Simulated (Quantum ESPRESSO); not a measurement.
## Band-structure run, with input and output: CrAgO$_{2}$ (part 1 of 2)

- system: CrAgO$_{2}$ (R-3m, 4 atoms in the cell)
- method: Kohn-Sham DFT of a periodic cell, PBEsol, GBRV 1.5 PBEsol, spin-polarised (Quantum ESPRESSO 7.5)

The structure derives from an entry of the Crystallography Open Database.

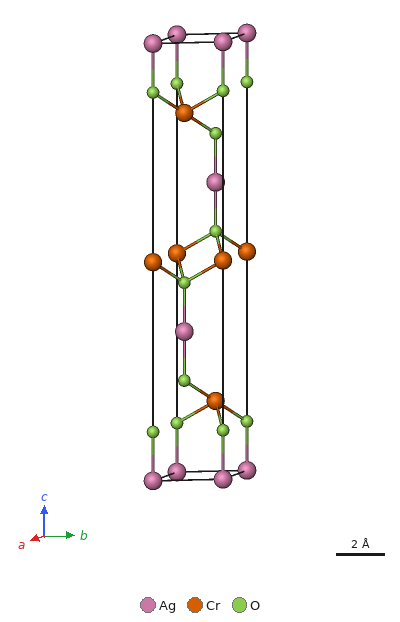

*The structure as given in the input (ball-and-stick view of the cell 3 times as large as that of the calculation, set on its symmetry axes, seen slightly off an axis). An atom can appear more than once, as a periodic image.*

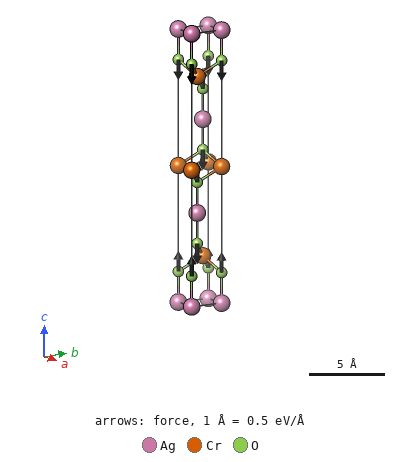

*Forces on the atoms as black arrows (ball-and-stick view of the cell 3 times as large as that of the calculation, set on its symmetry axes, seen slightly off an axis).*

The largest act on O3, O4 (0.70 eV/Å). Atoms are counted from 1 in the order of the input and aren't labelled in the picture. The geometry is not a stationary point of this energy.

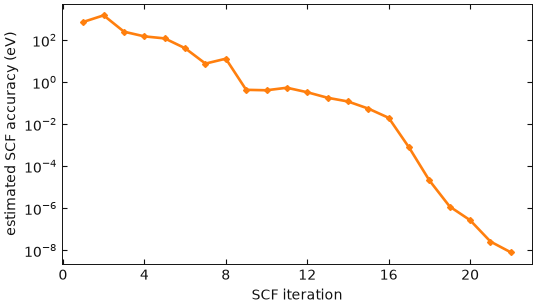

*Convergence of the self-consistent field: estimated SCF accuracy against the iteration.*

The field takes 22 iterations in all.

The input that produced these results follows, with the program's output.

Input file
```
&CONTROL
  calculation = 'scf'
  prefix = 'pwscf'
  outdir = './tmp'
  pseudo_dir = './pseudo'
  tprnfor = .true.
  tstress = .true.
  disk_io = 'low'
/
&SYSTEM
  ibrav = 0
  celldm(1) = 8
  nat = 4
  ntyp = 3
  ecutwfc = 56
  ecutrho = 448
  nbnd = 34
  occupations = 'smearing'
  smearing = 'fd'
  degauss = 0.00367493
  nspin = 2
  starting_magnetization(1) = 0
  starting_magnetization(2) = 0.2143
  starting_magnetization(3) = 0
/
&ELECTRONS
  conv_thr = 8d-10
  electron_maxstep = 120
  mixing_beta = 0.3
/
ATOMIC_SPECIES
Ag   107.8682 ag_pbesol_v1.4.uspp.F.UPF
Cr    51.9961 cr_pbesol_v1.5.uspp.F.UPF
O     15.9990 o_pbesol_v1.2.uspp.F.UPF
CELL_PARAMETERS alat
  0.3525520301255   0.2035460095044   1.4574512736176
 -0.3525520301255   0.2035460095044   1.4574512736176
  0.0000000000000  -0.4070920189853   1.4574512736176
ATOMIC_POSITIONS crystal
Ag     0.0000000000    0.0000000000    0.0000000000
Cr     0.5000000000    0.5000000000    0.5000000000
O      0.8881000000    0.8881000000    0.8881000000
O      0.1119000000    0.1119000000    0.1119000000
K_POINTS automatic
10 10 10 0 0 0
```

File bands.in
```
&CONTROL
  calculation = 'bands'
  prefix = 'pwscf'
  outdir = './tmp'
  pseudo_dir = './pseudo'
  disk_io = 'low'
  verbosity = 'high'
/
&SYSTEM
  ibrav = 0
  celldm(1) = 8
  nat = 4
  ntyp = 3
  ecutwfc = 56
  ecutrho = 448
  nbnd = 34
  occupations = 'smearing'
  smearing = 'fd'
  degauss = 0.00367493
  nspin = 2
  starting_magnetization(1) = 0
  starting_magnetization(2) = 0.2143
  starting_magnetization(3) = 0
/
&ELECTRONS
  conv_thr = 1d-08
  electron_maxstep = 120
  mixing_beta = 0.3
  diago_full_acc = .true.
  startingwfc = 'random'
/
ATOMIC_SPECIES
Ag   107.8682 ag_pbesol_v1.4.uspp.F.UPF
Cr    51.9961 cr_pbesol_v1.5.uspp.F.UPF
O     15.9990 o_pbesol_v1.2.uspp.F.UPF
CELL_PARAMETERS alat
  0.3525520301255   0.2035460095044   1.4574512736176
 -0.3525520301255   0.2035460095044   1.4574512736176
  0.0000000000000  -0.4070920189853   1.4574512736176
ATOMIC_POSITIONS crystal
Ag     0.0000000000    0.0000000000    0.0000000000
Cr     0.5000000000    0.5000000000    0.5000000000
O      0.8881000000    0.8881000000    0.8881000000
O      0.1119000000    0.1119000000    0.1119000000
K_POINTS crystal
60
 0.0000000000  0.0000000000  0.0000000000 1
 0.0555555556  0.0000000000  0.0000000000 1
 0.1111111111  0.0000000000  0.0000000000 1
 0.1666666667  0.0000000000  0.0000000000 1
 0.2222222222  0.0000000000  0.0000000000 1
 0.2777777778  0.0000000000  0.0000000000 1
 0.3333333333  0.0000000000  0.0000000000 1
 0.3888888889  0.0000000000  0.0000000000 1
 0.4444444444  0.0000000000  0.0000000000 1
 0.5000000000  0.0000000000  0.0000000000 1
 0.5000000000  0.0359339470 -0.0359339470 1
 0.5000000000  0.0718678939 -0.0718678939 1
 0.5000000000  0.1078018409 -0.1078018409 1
 0.5000000000  0.1437357878 -0.1437357878 1
 0.5000000000  0.1796697348 -0.1796697348 1
 0.8203302652  0.5000000000  0.1796697348 1
 0.7882972387  0.5000000000  0.2117027613 1
 0.7562642122  0.5000000000  0.2437357878 1
 0.7242311856  0.5000000000  0.2757688144 1
 0.6921981591  0.5000000000  0.3078018409 1
 0.6601651326  0.5000000000  0.3398348674 1
 0.6281321061  0.5000000000  0.3718678939 1
 0.5960990796  0.5000000000  0.4039009204 1
 0.5640660530  0.5000000000  0.4359339470 1
 0.5320330265  0.5000000000  0.4679669735 1
 0.5000000000  0.5000000000  0.5000000000 1
 0.3333333333  0.3333333333  0.3333333333 1
 0.1666666667  0.1666666667  0.1666666667 1
 0.0000000000  0.0000000000  0.0000000000 1
 0.0308940789  0.0000000000 -0.0308940789 1
 0.0617881577  0.0000000000 -0.0617881577 1
 0.0926822366  0.0000000000 -0.0926822366 1
 0.1235763154  0.0000000000 -0.1235763154 1
 0.1544703943  0.0000000000 -0.1544703943 1
 0.1853644731  0.0000000000 -0.1853644731 1
 0.2162585520  0.0000000000 -0.2162585520 1
 0.2471526308  0.0000000000 -0.2471526308 1
 0.2780467097  0.0000000000 -0.2780467097 1
 0.3089407885  0.0000000000 -0.3089407885 1
 0.3398348674  0.0000000000 -0.3398348674 1
 0.6601651326  0.3398348674  0.0000000000 1
 0.6281321061  0.3718678939  0.0000000000 1
 0.5960990796  0.4039009204  0.0000000000 1
 0.5640660530  0.4359339470  0.0000000000 1
 0.5320330265  0.4679669735  0.0000000000 1
 0.5000000000  0.5000000000  0.0000000000 1
 0.6601651326  0.6601651326  0.1796697348 1
 0.6441486193  0.6441486193  0.2117027613 1
 0.6281321061  0.6281321061  0.2437357878 1
 0.6121155928  0.6121155928  0.2757688144 1
 0.5960990796  0.5960990796  0.3078018409 1
 0.5800825663  0.5800825663  0.3398348674 1
 0.5640660530  0.5640660530  0.3718678939 1
 0.5480495398  0.5480495398  0.4039009204 1
 0.5320330265  0.5320330265  0.4359339470 1
 0.5160165133  0.5160165133  0.4679669735 1
 0.5000000000  0.5000000000  0.5000000000 1
 0.5000000000  0.0000000000  0.0000000000 1
 0.6601651326  0.1699174337  0.1699174337 1
 0.8203302652  0.3398348674  0.3398348674 1
```

Run as:
```bash
OMP_NUM_THREADS=1 mpirun -n 2 pw.x -nk 2 -in pw.in > pw.out
OMP_NUM_THREADS=1 mpirun -n 2 pw.x -nk 2 -in bands.in > bands.out
```

The program's output
```
This program is part of the open-source Quantum ESPRESSO suite
     for quantum simulation of materials; please cite
         "P. Giannozzi et al., J. Phys.:Condens. Matter 21 395502 (2009);
         "P. Giannozzi et al., J. Phys.:Condens. Matter 29 465901 (2017);
         "P. Giannozzi et al., J. Chem. Phys. 152 154105 (2020);
          URL
     in publications or presentations arising from this work. More details at

     Message from routine setup:
     using ibrav=0 with symmetry is DISCOURAGED, use correct ibrav instead

     K-points division:     npool     =       2
     Subspace diagonalization in iterative solution of the eigenvalue problem:
     a serial algorithm will be used

     G-vector sticks info
     --------------------
     sticks:   dense  smooth     PW     G-vecs:    dense   smooth      PW
     Sum        2349    1185    391                51253    18319    3519

     Using Slab Decomposition

     bravais-lattice index     =            0
     lattice parameter (alat)  =       8.0000  a.u.
     unit-cell volume          =     321.2929 (a.u.)^3
     number of atoms/cell      =            4
     number of atomic types    =            3
     number of electrons       =        45.00
     number of Kohn-Sham states=           34
     kinetic-energy cutoff     =      56.0000  Ry
     charge density cutoff     =     448.0000  Ry
     scf convergence threshold =      8.0E-10
     mixing beta               =       0.3000
     number of iterations used =            8  plain     mixing
     Exchange-correlation= SLA  PW   PSX  PSC
                           (   1   4  10   8   0   0   0)

     celldm(1)=   8.000000  celldm(2)=   0.000000  celldm(3)=   0.000000
     celldm(4)=   0.000000  celldm(5)=   0.000000  celldm(6)=   0.000000

     crystal axes: (cart. coord. in units of alat)
               a(1) = (   0.352552   0.203546   1.457451 )
               a(2) = (  -0.352552   0.203546   1.457451 )
               a(3) = (   0.000000  -0.407092   1.457451 )

     reciprocal axes: (cart. coord. in units 2 pi/alat)
               b(1) = (  1.418230  0.818816  0.228710 )
               b(2) = ( -1.418230  0.818816  0.228710 )
               b(3) = ( -0.000000 -1.637631  0.228710 )

     PseudoPot. # 1 for Ag read from file:
     ag_pbesol_v1.4.uspp.F.UPF
     Pseudo is Ultrasoft + core correction, Zval = 19.0
     Generated by new atomic code, or converted to UPF format
     Using radial grid of  887 points,  6 beta functions with:
                l(1) =   0
                l(2) =   0
                l(3) =   1
                l(4) =   1
                l(5) =   2
                l(6) =   2
     Q(r) pseudized with  6 coefficients,  rinner =    1.300   1.300   1.300
                                                       1.300   1.300

     PseudoPot. # 2 for Cr read from file:
     cr_pbesol_v1.5.uspp.F.UPF
     Pseudo is Ultrasoft + core correction, Zval = 14.0
     Generated by new atomic code, or converted to UPF format
     Using radial grid of  857 points,  6 beta functions with:
                l(1) =   0
                l(2) =   0
                l(3) =   1
                l(4) =   1
                l(5) =   2
                l(6) =   2
     Q(r) pseudized with  8 coefficients,  rinner =    0.950   0.950   0.950
                                                       0.950   0.950

     PseudoPot. # 3 for O  read from file:
     o_pbesol_v1.2.uspp.F.UPF
     Pseudo is Ultrasoft + core correction, Zval =  6.0
     Generated by new atomic code, or converted to UPF format
     Using radial grid of  737 points,  5 beta functions with:
                l(1) =   0
                l(2) =   0
                l(3) =   1
                l(4) =   1
                l(5) =   2
     Q(r) pseudized with  8 coefficients,  rinner =    0.900   0.900   0.900
                                                       0.900   0.900

     atomic species   valence    mass     pseudopotential
     Ag               19.00   107.86820     Ag( 1.00)
     Cr               14.00    51.99610     Cr( 1.00)
     O                 6.00    15.99900     O ( 1.00)

     Starting magnetic structure
     atomic species   magnetization
     Ag              0.000
     Cr              0.214
     O               0.000

     12 Sym. Ops., with inversion, found

   Cartesian axes

     site n.     atom                  positions (alat units)
         1        Ag     tau(   1) = (   0.0000000   0.0000000   0.0000000  )
         2        Cr     tau(   2) = (   0.0000000   0.0000000   2.1861769  )
         3        O      tau(   3) = (  -0.0000000   0.0000000   3.8830874  )
         4        O      tau(   4) = (   0.0000000   0.0000000   0.4892664  )

     number of k points=   116  Fermi-Dirac smearing, width (Ry)=  0.0037

     Number of k-points >= 100: set verbosity='high' to print them.

     Dense  grid:    51253 G-vectors     FFT dimensions: (  81,  81,  81)

     Smooth grid:    18319 G-vectors     FFT dimensions: (  60,  60,  60)

     Check: negative core charge=   -0.000004
     Generating pointlists ...
     new r_m :   0.2018 (alat units)  1.6146 (a.u.) for type    1
     new r_m :   0.1948 (alat units)  1.5586 (a.u.) for type    2
     new r_m :   0.1948 (alat units)  1.5586 (a.u.) for type    3

     Initial potential from superposition of free atoms

     starting charge      43.4999, renormalised to      45.0000

     negative rho (up, down):  3.314E-04 2.117E-04
     Starting wfcs are   31 randomized atomic wfcs +    3 random wfcs

     Self-consistent Calculation

     iteration #  1     ecut=    56.00 Ry     beta= 0.30
     Davidson diagonalization with overlap
     ethr =  1.00E-02,  avg # of iterations =  5.1

     total energy              =    -511.37716760 Ry
     estimated scf accuracy    <      53.76350725 Ry

     total magnetization       =     0.96 Bohr mag/cell
     absolute magnetization    =     1.10 Bohr mag/cell

     iteration #  2     ecut=    56.00 Ry     beta= 0.30
     Davidson diagonalization with overlap
     ethr =  1.00E-02,  avg # of iterations =  5.2

     negative rho (up, down):  0.000E+00 5.200E-05

     total energy              =    -530.24247664 Ry
     estimated scf accuracy    <     112.41188531 Ry

     total magnetization       =     0.09 Bohr mag/cell
     absolute magnetization    =     0.15 Bohr mag/cell

     iteration #  3     ecut=    56.00 Ry     beta= 0.30
     Davidson diagonalization with overlap
     ethr =  1.00E-02,  avg # of iterations =  5.0

     negative rho (up, down):  4.195E-05 1.459E-04

     total energy              =    -536.70415720 Ry
     estimated scf accuracy    <      18.16822139 Ry

     total magnetization       =     0.02 Bohr mag/cell
     absolute magnetization    =     0.11 Bohr mag/cell
```

The PBEsol band structure behind this (4 atoms in its input) took 14 min of wall time on 2 MPI ranks of AMD EPYC 7R43 (Zen 3). The host was shared, so the time is rough.
